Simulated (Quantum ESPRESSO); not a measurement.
# The crystal structure of BaMoO₃

BaMoO₃ in the cubic space group Pm3̄m; a = 3.986 Å. The picture shows the structure after relaxing cell and atoms with LDA in Quantum ESPRESSO.

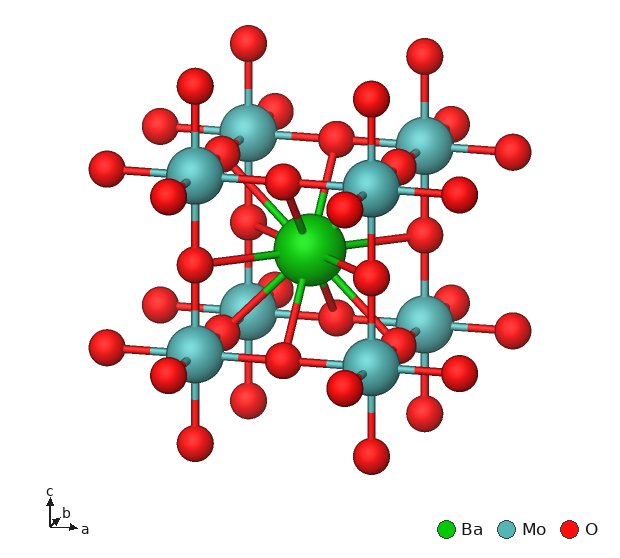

Atoms beyond the cell are drawn where they complete the neighbours of those inside.

Around each Ba lie twelve O, at the corners of a regular cuboctahedron, 2.82 Å away. Each Mo has six O neighbours, 1.99 Å away, at the corners of a regular octahedron. The BaO₁₂ cuboctahedra share faces and corners with one another. The MoO₆ octahedra share corners with one another. Each O is bound to four Ba and two Mo. Taken together, the bonds run through the whole crystal in three dimensions.

The conventional cell holds 1 formula unit in 63.3 Å³, which makes a density of 7.37 g/cm³. Whether BaMoO₃ takes this structure at room conditions isn't tested here.

The run (Quantum ESPRESSO's pw.x, cell relaxation, LDA, BaMoO3, 5 atoms, k-mesh 6×6×6, cutoff 612.3 eV) took 42 s on 4 MPI ranks of Arm Neoverse V1, shared host.

[This study's Quantum ESPRESSO runs used version 7.5.]
